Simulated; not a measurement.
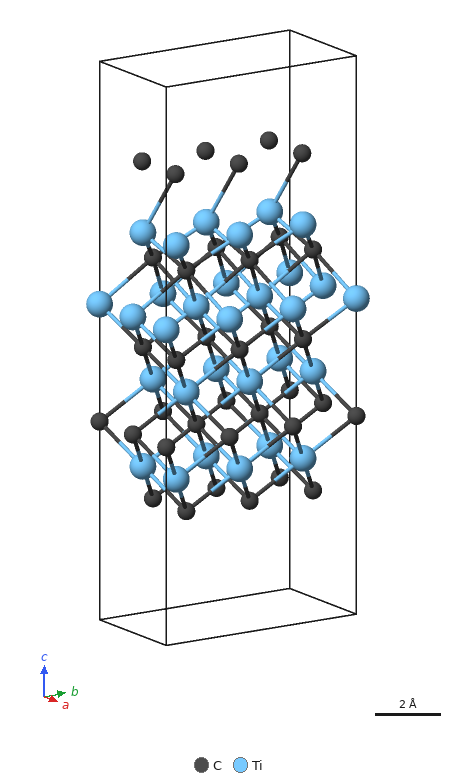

**Figure 1.** The structure as given in the input (ball-and-stick view of the 2 × 3 repeat of the cell, with the vacuum cut short, seen slightly off an axis). An atom can appear more than once, as a periodic image. Near neighbours in the periodic cell (some may lie outside the picture): C has 3 Ti at 2.16 Å; Ti has 6 C at 2.13 to 2.24 Å; C has 6 Ti at 2.04 to 2.24 Å; Ti has 4 C at 2.04 to 2.37 Å; C has 1 Ti at 2.37 Å.

# Ti4C5: geometry relaxation (part 1 of 2)

Ti4C5 (slab, 9 atoms in the cell), computed with DFT r2SCAN, scalar-relativistic, plane waves, PAW, no spin polarisation.

The structure derives from an entry of the Crystallography Open Database. The input holds or restrains some coordinates. Forces given for the steps count only the free coordinates. It belongs to a series of runs on one base structure; here: C over the place (2/4, 1/4) of the surface cell, its height relaxed.

Input file
```yaml
crystal:
  lattice:
    - [3.060358149, 0.0, 0.0]
    - [-1.5301790745, 2.6503479017, 0.0]
    - [0.0, 0.0, 27.7457018777]
  atoms:
    - { symbol: C, position: [0.3333333333, 0.6666666667, 0.3063537566] }
    - { symbol: Ti, position: [0.6666666667, 0.3333333333, 0.3513836495] }
    - { symbol: C, position: [0.0, 0.0, 0.3964135423] }
    - { symbol: Ti, position: [0.3333333333, 0.6666666667, 0.4414434351] }
    - { symbol: C, position: [0.6666666667, 0.3333333333, 0.4864946017] }
    - { symbol: Ti, position: [0.0, 0.0, 0.529576864] }
    - { symbol: C, position: [0.3333333333, 0.6666666667, 0.5792580209] }
    - { symbol: Ti, position: [0.6666666667, 0.3333333333, 0.616351984] }
    - { symbol: C, position: [1.1666666667, 0.5833333333, 0.6869935561] }
basis:
  ecutwfc: 500
kpoints:
  mp_grid: { grid: [12, 12, 1] }
hamiltonian:
  xc: r2scan
scf:
  occupations: { method: gaussian, width: 0.1 }
output:
  forces: true
  eigenvalues: true
  write_density: true
  write_potential: true
  elf: true
  volumetric_format: npy
relax:
  adjacent_minimum: "off"
  f_tol: 0.02
  max_steps: 25
  constraints: [{ sites: [0, 1, 2, 3, 4, 5, 6, 7] }, { site: 8, fix: xy }]
efield:
  axis: 3
  dipole_correction: true
  ramp_width: 0.04
```

Machine: 2 threads of Arm Neoverse V2, 24 GiB of memory available, shared host.

Command:
```bash
dft run input.yaml --threads 2 --pin off --max-ram 5120MiB --backend cpu --events-out ev --progress --plain --runs-dir out
```

Output
```
Engine: dft, aarch64-unknown-linux-gnu
Pseudopotentials: kind: paw
Pseudopotential: C, paw, valence charge 4, recommended cutoff 500 eV (meta_gga), C.paw
Pseudopotential: Ti, paw, valence charge 12, recommended cutoff 500 eV (meta_gga), Ti.paw
Functional definition: r2SCAN
  parameter k0 = 0.174
  parameter k1 = 0.065
  parameter a1 = 4.9479
  exchange = r2scan_x(k0 = k0, k1 = k1, a1 = a1)
  correlation = r2scan_c
Crystal: 9 atoms, lattice volume = 225.046 Å³
Basis set: ecut = 500 eV, 5801 PW (Γ), exchange–correlation on 96×96×864 points (64 copies of the dense FFT grid, shifted against one another)
Bands: 43, of which v1, the nominal top of the filled ones, is band 34 counted from 1 (33 counted from 0)
Symmetry: 2 space group operations
Space group: Cm (ITA 8), of the structure as read, at distance tolerance 6.1e-5 Å
k-points: 43 of 144 (time reversal used)
Non-local potential: C, projectors of the file, l = 0: 2, l = 1: 2, l = 2: 1
Non-local potential: Ti, projectors of the file, l = 0: 3, l = 1: 2, l = 2: 3, l = 3: 1
PAW form: soft (Blöchl's): semilocal exchange-correlation on the pseudo side does not see the compensation charge
PAW frozen core: C, regenerated for the run's functional (the file was generated under x = pbe(κ = 0.804, μ = 0.2195149727645171), c = pbe(β = 0.06672455060314922))
PAW frozen core: Ti, regenerated for the run's functional (the file was generated under x = pbe(κ = 0.804, μ = 0.2195149727645171), c = pbe(β = 0.06672455060314922))
PAW one-centre angular grid: C, 302 points (default); XC on 239 of its mesh's 2573 points in the sphere
PAW one-centre angular grid: Ti, 590 points (default); XC on 160 Gauss nodes
Initial density: superposition of atomic densities (neutral atoms: chi_scale 0, normalization atom), corrected by the library's trained network
Initial wavefunctions: pseudopotential atomic-orbital guess
Functional: x = r2scan, c = r2scan; τ floored in thin density (d = 2e-4 eV/Å³)
SCF iter   1: F=—  HF=-11273.065987 eV  |F-HF|=—  |Δ(HF+E_count)|=         —  Δρ=1.48e-2  dr2=5.90e0  dr2_τ=5.09e-1  ethr=1.77e-3  p=-0.045 e·Å  D=-3.60e-2 V/Å  ΔV_dip=1.00 eV  dr2_dipole=3.75e0  V_vac-E_F(+/−)=7.70/6.70 eV  ⟨swp⟩=6.0  Hψ=8247  notcnv=0
efield: sawtooth ramp at fractional position 0.9767 (placed from the atoms, in the widest stretch of the axis that holds none; the zero of the levels goes with the place), width 0.0400; the density the first Hamiltonian is built on has a dipole p = -0.045 e·Å; the dipole correction subtracts the counter field D = -3.60e-2 V/Å, which shifts the + side's vacuum level by +1.00 eV against the − side's; the planar-averaged density in the ramp window peaks in size at 1.7e-5 e/Å³
preconditioner: auto → LDOS  [metal: Δε(μ)=0.030 eV  Ē_g=6.769 eV  σ=0.100 eV  W_gap=0.17  n_scr=18 (ndim 8)  ℏωp=14.9 eV  f_vac=0.521  D(μ)=6.39/eV (n_scr^D=20)  β→1.0]
SCF iter   2: F=—  HF=-11273.228084 eV  |F-HF|=—  |Δ(HF+E_count)|=   1.62e-1  Δρ=7.60e-3  dr2=2.61e-1  dr2_τ=3.89e-2  ethr=1.77e-3  p=-0.020 e·Å  D=-1.60e-2 V/Å  ΔV_dip=0.44 eV  dr2_dipole=1.16e-2  V_vac-E_F(+/−)=7.23/6.78 eV  ⟨swp⟩=2.2  Hψ=3242  notcnv=0  defer=115
SCF iter   3: F=—  HF=-11273.212578 eV  |F-HF|=—  |Δ(HF+E_count)|=   1.55e-2  Δρ=3.69e-3  dr2=4.37e-2  dr2_τ=4.94e-3  ethr=3.83e-4  p=-0.020 e·Å  D=-1.59e-2 V/Å  ΔV_dip=0.44 eV  dr2_dipole=5.67e-5  V_vac-E_F(+/−)=7.26/6.82 eV  ⟨swp⟩=2.8  Hψ=2995  notcnv=0  defer=115
SCF iter   4: F=—  HF=-11273.206428 eV  |F-HF|=—  |Δ(HF+E_count)|=   6.15e-3  Δρ=7.51e-4  dr2=4.65e-3  dr2_τ=1.47e-4  ethr=6.43e-5  p=-0.020 e·Å  D=-1.59e-2 V/Å  ΔV_dip=0.44 eV  dr2_dipole=3.23e-4  V_vac-E_F(+/−)=7.28/6.84 eV  ⟨swp⟩=2.5  Hψ=2797  notcnv=0  defer=115
SCF iter   5: F=—  HF=-11273.207036 eV  |F-HF|=—  |Δ(HF+E_count)|=   6.08e-4  Δρ=3.72e-4  dr2=5.29e-4  dr2_τ=3.01e-5  ethr=6.84e-6  p=-0.020 e·Å  D=-1.61e-2 V/Å  ΔV_dip=0.45 eV  dr2_dipole=9.71e-5  V_vac-E_F(+/−)=7.30/6.86 eV  ⟨swp⟩=2.0  Hψ=2532  notcnv=0  defer=115
SCF iter   6: F=—  HF=-11273.207114 eV  |F-HF|=—  |Δ(HF+E_count)|=   7.75e-5  Δρ=1.70e-4  dr2=2.41e-4  dr2_τ=2.00e-6  ethr=7.77e-7  p=-0.020 e·Å  D=-1.62e-2 V/Å  ΔV_dip=0.45 eV  dr2_dipole=1.10e-4  V_vac-E_F(+/−)=7.31/6.87 eV  ⟨swp⟩=2.0  Hψ=2505  notcnv=0  defer=115
SCF iter   7: F=—  HF=-11273.207123 eV  |F-HF|=—  |Δ(HF+E_count)|=   9.36e-6  Δρ=5.84e-5  dr2=1.14e-5  dr2_τ=6.03e-7  ethr=3.55e-7  p=-0.020 e·Å  D=-1.64e-2 V/Å  ΔV_dip=0.45 eV  dr2_dipole=7.45e-7  V_vac-E_F(+/−)=7.32/6.87 eV  ⟨swp⟩=1.9  Hψ=1928  notcnv=0  defer=115
SCF iter   8: F=-11273.207123 eV  HF=-11273.207124 eV  |F-HF|=4.35e-7  |Δ(HF+E_count)|=   8.86e-7  Δρ=1.75e-5  dr2=1.43e-6  dr2_τ=4.86e-8  ethr=1.47e-8  p=-0.021 e·Å  D=-1.65e-2 V/Å  ΔV_dip=0.46 eV  dr2_dipole=3.02e-7  V_vac-E_F(+/−)=7.33/6.87 eV  ⟨swp⟩=20.3  Hψ=19731  notcnv=0
SCF 1 converged in 8 iterations: F = -11273.207123 eV  dr2 = 1.43e-6
  greatest PAW one-centre occupation: 1.001 electrons in one spin orbital (limit 2), on the Ti atom at site 5 (counted from 0), in its partial waves of l = 1
relax step   1: F+E_penalty+E_count = -11273.20712332 eV  Δ(F+E_penalty+E_count) = +0.000e0 eV  max|allowed force component| = 1.937e0 eV/Å  Δτ_max = 0.0000 Å  (8 SCF iters, dr2 threshold 1.00e-5 eV, accepted)
Initial density: handed on by an earlier stage of this run
Initial wavefunctions: those handed on with the density
SCF iter   1: F=—  HF=-11273.493094 eV  |F-HF|=—  |Δ(HF+E_count)|=         —  Δρ=1.16e-2  dr2=3.23e0  dr2_τ=1.73e-1  ethr=3.10e-3  p=-0.021 e·Å  D=-1.65e-2 V/Å  ΔV_dip=0.46 eV  dr2_dipole=1.72e0  V_vac-E_F(+/−)=7.43/6.97 eV  ⟨swp⟩=3.3  Hψ=3744  notcnv=0  defer=111
efield: sawtooth ramp at fractional position 0.9767 (handed on by an earlier solve), width 0.0400; the density the first Hamiltonian is built on has a dipole p = -0.021 e·Å; the dipole correction subtracts the counter field D = -1.65e-2 V/Å, which shifts the + side's vacuum level by +0.46 eV against the − side's; the planar-averaged density in the ramp window peaks in size at 2.2e-6 e/Å³
preconditioner: auto → LDOS  [metal: Δε(μ)=0.023 eV  Ē_g=6.669 eV  σ=0.100 eV  W_gap=0.13  n_scr=18 (ndim 8)  ℏωp=14.9 eV  f_vac=0.526  D(μ)=5.77/eV (n_scr^D=18)  β→1.0]
SCF iter   2: F=—  HF=-11273.571385 eV  |F-HF|=—  |Δ(HF+E_count)|=   7.83e-2  Δρ=5.33e-3  dr2=6.43e-1  dr2_τ=4.18e-3  ethr=3.10e-3  p=-0.013 e·Å  D=-1.07e-2 V/Å  ΔV_dip=0.30 eV  dr2_dipole=3.90e-1  V_vac-E_F(+/−)=7.24/6.94 eV  ⟨swp⟩=2.0  Hψ=2368  notcnv=0  defer=111
SCF iter   3: F=—  HF=-11273.574668 eV  |F-HF|=—  |Δ(HF+E_count)|=   3.28e-3  Δρ=4.06e-3  dr2=7.69e-2  dr2_τ=3.17e-3  ethr=9.46e-4  p=-0.020 e·Å  D=-1.64e-2 V/Å  ΔV_dip=0.46 eV  dr2_dipole=2.89e-3  V_vac-E_F(+/−)=7.33/6.87 eV  ⟨swp⟩=2.3  Hψ=2550  notcnv=0  defer=121
SCF iter   4: F=—  HF=-11273.563564 eV  |F-HF|=—  |Δ(HF+E_count)|=   1.11e-2  Δρ=8.66e-4  dr2=2.14e-2  dr2_τ=5.80e-4  ethr=1.13e-4  p=-0.017 e·Å  D=-1.35e-2 V/Å  ΔV_dip=0.38 eV  dr2_dipole=1.22e-2  V_vac-E_F(+/−)=7.24/6.87 eV  ⟨swp⟩=2.7  Hψ=3237  notcnv=0  defer=123
SCF iter   5: F=—  HF=-11273.563492 eV  |F-HF|=—  |Δ(HF+E_count)|=   7.24e-5  Δρ=4.03e-4  dr2=6.92e-4  dr2_τ=6.46e-6  ethr=3.15e-5  p=-0.016 e·Å  D=-1.25e-2 V/Å  ΔV_dip=0.35 eV  dr2_dipole=9.90e-5  V_vac-E_F(+/−)=7.22/6.87 eV  ⟨swp⟩=1.6  Hψ=1895  notcnv=0  defer=122
SCF iter   6: F=—  HF=-11273.563623 eV  |F-HF|=—  |Δ(HF+E_count)|=   1.31e-4  Δρ=2.20e-4  dr2=2.17e-4  dr2_τ=5.19e-6  ethr=1.02e-6  p=-0.013 e·Å  D=-1.06e-2 V/Å  ΔV_dip=0.29 eV  dr2_dipole=6.18e-6  V_vac-E_F(+/−)=7.16/6.87 eV  ⟨swp⟩=2.5  Hψ=2776  notcnv=0  defer=122
SCF iter   7: F=-11273.563530 eV  HF=-11273.563625 eV  |F-HF|=9.46e-5  |Δ(HF+E_count)|=   1.58e-6  Δρ=9.52e-5  dr2=7.80e-5  dr2_τ=1.78e-6  ethr=1.47e-7  p=-0.013 e·Å  D=-1.02e-2 V/Å  ΔV_dip=0.28 eV  dr2_dipole=2.75e-5  V_vac-E_F(+/−)=7.15/6.87 eV  ⟨swp⟩=20.7  Hψ=20154  notcnv=0
SCF 2 converged in 7 iterations: F = -11273.563530 eV  dr2 = 7.80e-5
[... from here on the iterations of each SCF are left out, up to the last one ...]
relax step   2: F+E_penalty+E_count = -11273.56353045 eV  Δ(F+E_penalty+E_count) = -3.564e-1 eV  max|allowed force component| = 1.687e0 eV/Å  Δτ_max = 0.1950 Å  (7 SCF iters, dr2 threshold 1.00e-4 eV, accepted)
efield: sawtooth ramp at fractional position 0.9767 (handed on by an earlier solve), width 0.0400; the density the first Hamiltonian is built on has a dipole p = -0.013 e·Å; the dipole correction subtracts the counter field D = -1.02e-2 V/Å, which shifts the + side's vacuum level by +0.28 eV against the − side's; the planar-averaged density in the ramp window peaks in size at 2.2e-6 e/Å³
preconditioner: auto → LDOS  [metal: Δε(μ)=0.010 eV  Ē_g=6.731 eV  σ=0.100 eV  W_gap=0.05  n_scr=18 (ndim 8)  ℏωp=14.9 eV  f_vac=0.533  D(μ)=6.48/eV (n_scr^D=20)  β→1.0]
SCF 3 converged in 8 iterations: F = -11273.849190 eV  dr2 = 2.20e-5
relax step   3: F+E_penalty+E_count = -11273.84919042 eV  Δ(F+E_penalty+E_count) = -2.857e-1 eV  max|allowed force component| = 1.212e0 eV/Å  Δτ_max = 0.1950 Å  (8 SCF iters, dr2 threshold 1.00e-4 eV, accepted)
efield: sawtooth ramp at fractional position 0.9767 (handed on by an earlier solve), width 0.0400; the density the first Hamiltonian is built on has a dipole p = 0.002 e·Å; the dipole correction subtracts the counter field D = 1.96e-3 V/Å, which shifts the + side's vacuum level by -0.05 eV against the − side's; the planar-averaged density in the ramp window peaks in size at 2.2e-6 e/Å³
preconditioner: auto → LDOS  [metal: Δε(μ)=0.025 eV  Ē_g=6.822 eV  σ=0.100 eV  W_gap=0.14  n_scr=18 (ndim 8)  ℏωp=14.9 eV  f_vac=0.540  D(μ)=6.26/eV (n_scr^D=18)  β→1.0]
SCF 4 converged in 9 iterations: F = -11274.031927 eV  dr2 = 1.04e-5
  Residual-converged pass: ⟨swp⟩=1.0  Hψ=2027  notcnv=0  max |occ|·‖R‖ = 7.1e-9 eV (tolerance 1.0e-8 eV)  dr2=1.04e-5  dr2_τ=4.05e-7  dr2_onsite=2.64e-7  max |Δocc| = 6.7e-11
relax step   4: F+E_penalty+E_count = -11274.03192704 eV  Δ(F+E_penalty+E_count) = -1.827e-1 eV  max|allowed force component| = 7.040e-1 eV/Å  Δτ_max = 0.1950 Å  (9 SCF iters, dr2 threshold 1.00e-4 eV, accepted)
efield: sawtooth ramp at fractional position 0.9767 (handed on by an earlier solve), width 0.0400; the density the first Hamiltonian is built on has a dipole p = 0.024 e·Å; the dipole correction subtracts the counter field D = 1.95e-2 V/Å, which shifts the + side's vacuum level by -0.54 eV against the − side's; the planar-averaged density in the ramp window peaks in size at 2.1e-6 e/Å³
preconditioner: auto → LDOS  [metal: Δε(μ)=0.035 eV  Ē_g=6.941 eV  σ=0.100 eV  W_gap=0.19  n_scr=18 (ndim 8)  ℏωp=14.9 eV  f_vac=0.548  D(μ)=3.84/eV (n_scr^D=14)  β→1.0]
SCF 5 converged in 8 iterations: F = -11274.042767 eV  dr2 = 6.68e-6
relax step   5: F+E_penalty+E_count = -11274.04276731 eV  Δ(F+E_penalty+E_count) = -1.084e-2 eV  max|allowed force component| = 9.164e-1 eV/Å  Δτ_max = 0.1950 Å  (8 SCF iters, dr2 threshold 1.00e-4 eV, accepted)
efield: sawtooth ramp at fractional position 0.9767 (handed on by an earlier solve), width 0.0400; the density the first Hamiltonian is built on has a dipole p = 0.025 e·Å; the dipole correction subtracts the counter field D = 2.02e-2 V/Å, which shifts the + side's vacuum level by -0.56 eV against the − side's; the planar-averaged density in the ramp window peaks in size at 1.9e-6 e/Å³
preconditioner: auto → LDOS  [metal: Δε(μ)=0.017 eV  Ē_g=6.851 eV  σ=0.100 eV  W_gap=0.09  n_scr=18 (ndim 8)  ℏωp=14.9 eV  f_vac=0.545  D(μ)=5.91/eV (n_scr^D=18)  β→1.0]
SCF 6 converged in 6 iterations: F = -11274.079284 eV  dr2 = 2.69e-5
  Residual-converged pass: ⟨swp⟩=1.0  Hψ=2022  notcnv=0  max |occ|·‖R‖ = 7.1e-9 eV (tolerance 1.0e-8 eV)  dr2=2.69e-5  dr2_τ=1.58e-6  dr2_onsite=9.40e-7  max |Δocc| = 1.6e-11
relax step   6: F+E_penalty+E_count = -11274.07928406 eV  Δ(F+E_penalty+E_count) = -3.652e-2 eV  max|allowed force component| = 1.248e-1 eV/Å  Δτ_max = 0.0963 Å  (6 SCF iters, dr2 threshold 1.00e-4 eV, accepted)
efield: sawtooth ramp at fractional position 0.9767 (handed on by an earlier solve), width 0.0400; the density the first Hamiltonian is built on has a dipole p = 0.030 e·Å; the dipole correction subtracts the counter field D = 2.42e-2 V/Å, which shifts the + side's vacuum level by -0.67 eV against the − side's; the planar-averaged density in the ramp window peaks in size at 2.1e-6 e/Å³
preconditioner: auto → LDOS  [metal: Δε(μ)=0.014 eV  Ē_g=6.868 eV  σ=0.100 eV  W_gap=0.08  n_scr=18 (ndim 8)  ℏωp=14.9 eV  f_vac=0.546  D(μ)=5.10/eV (n_scr^D=16)  β→1.0]
SCF 7 converged in 6 iterations: F = -11274.080091 eV  dr2 = 4.51e-7
relax step   7: F+E_penalty+E_count = -11274.08009133 eV  Δ(F+E_penalty+E_count) = -8.073e-4 eV  max|allowed force component| = 3.055e-2 eV/Å  Δτ_max = 0.0160 Å  (6 SCF iters, dr2 threshold 9.73e-7 eV, accepted)
efield: sawtooth ramp at fractional position 0.9767 (handed on by an earlier solve), width 0.0400; the density the first Hamiltonian is built on has a dipole p = 0.029 e·Å; the dipole correction subtracts the counter field D = 2.34e-2 V/Å, which shifts the + side's vacuum level by -0.65 eV against the − side's; the planar-averaged density in the ramp window peaks in size at 2.0e-6 e/Å³
preconditioner: auto → LDOS  [metal: Δε(μ)=0.007 eV  Ē_g=6.865 eV  σ=0.100 eV  W_gap=0.04  n_scr=18 (ndim 8)  ℏωp=14.9 eV  f_vac=0.546  D(μ)=5.29/eV (n_scr^D=18)  β→1.0]
SCF 8 converged in 6 iterations: F = -11274.080138 eV  dr2 = 1.62e-8
relax step   8: F+E_penalty+E_count = -11274.08013849 eV  Δ(F+E_penalty+E_count) = -4.716e-5 eV  max|allowed force component| = 5.977e-4 eV/Å  Δτ_max = 0.0031 Å  (6 SCF iters, accepted)
iter 1 solved again at ethr=2.41e-11 eV; its pass at ethr=3.10e-3 eV (dr2=1.64e-8 eV) is discarded
SCF iter   1: F=—  HF=-11274.080138 eV  |F-HF|=—  |Δ(HF+E_count)|=         —  Δρ=2.13e-6  dr2=1.62e-8  dr2_τ=1.11e-9  ethr=2.41e-11  p=0.029 e·Å  D=2.35e-2 V/Å  ΔV_dip=-0.65 eV  dr2_dipole=1.34e-9  V_vac-E_F(+/−)=6.25/6.90 eV  ⟨swp⟩=1.0  Hψ=7498  notcnv=0
efield: sawtooth ramp at fractional position 0.9767 (kept from the solve that this one continues, or follows in the run), width 0.0400; the density the first Hamiltonian is built on has a dipole p = 0.029 e·Å; the dipole correction subtracts the counter field D = 2.35e-2 V/Å, which shifts the + side's vacuum level by -0.65 eV against the − side's; the planar-averaged density in the ramp window peaks in size at 2.0e-6 e/Å³
preconditioner: auto → LDOS  [metal: Δε(μ)=0.010 eV  Ē_g=6.865 eV  σ=0.100 eV  W_gap=0.06  n_scr=18 (ndim 8)  ℏωp=14.9 eV  f_vac=0.546  D(μ)=5.26/eV (n_scr^D=18)  β→1.0]
SCF iter   2: F=-11274.080138 eV  HF=-11274.080139 eV  |F-HF|=8.49e-9  |Δ(HF+E_count)|=   1.04e-8  Δρ=1.81e-6  dr2=1.20e-8  dr2_τ=8.38e-10  ethr=2.38e-11  p=0.029 e·Å  D=2.35e-2 V/Å  ΔV_dip=-0.65 eV  dr2_dipole=3.87e-10  V_vac-E_F(+/−)=6.25/6.90 eV  ⟨swp⟩=10.3  Hψ=12591  notcnv=0
SCF 9 converged in 2 iterations: F = -11274.080138 eV  dr2 = 1.20e-8
```

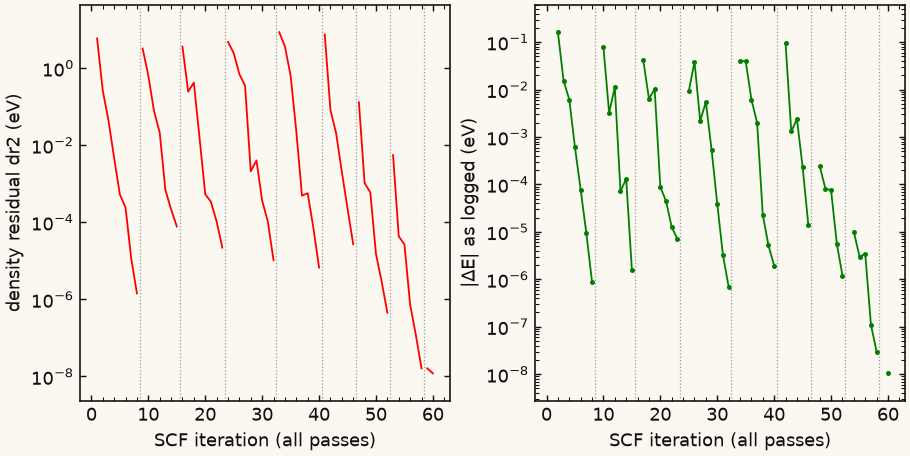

**Figure 2.** Convergence of the self-consistent field: density residual dr2 and size of the energy change against the SCF iteration. Dotted lines part the SCF passes that the log prints in full.

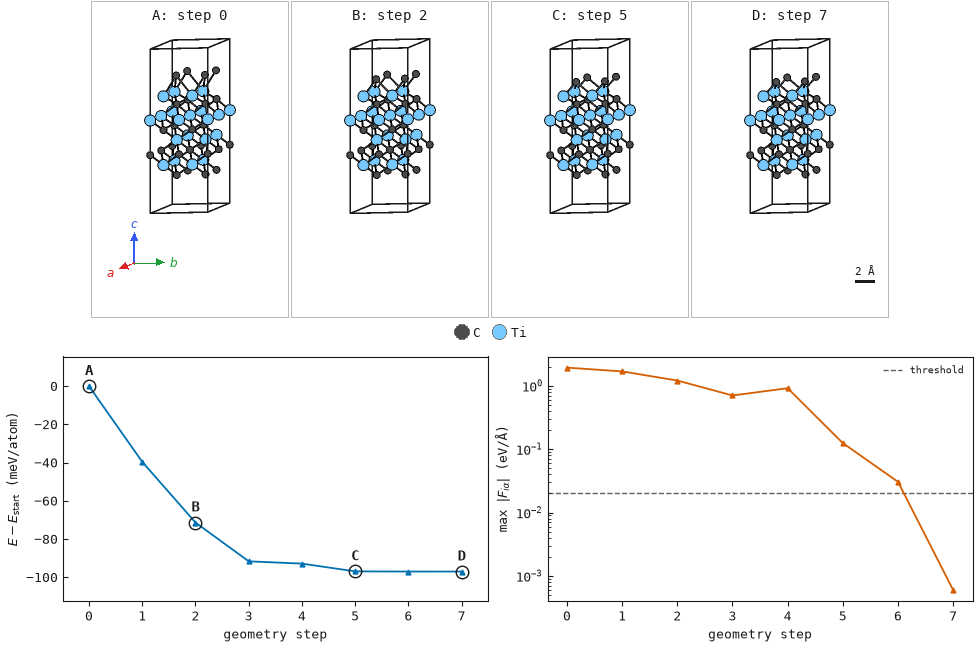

**Figure 3.** Frames of the restrained relaxation (ball-and-stick view of the 2 × 2 repeat of the cell, with the vacuum cut short, seen slightly off an axis) above the curves, on which the letters mark them (the first geometry is step 0 here and step 1 in the log).

The r2SCAN relaxation behind this (9 atoms in its input) needed 7 min (wall time) on 2 threads of Arm Neoverse V2. The machine was shared with other jobs. The program was a development build.
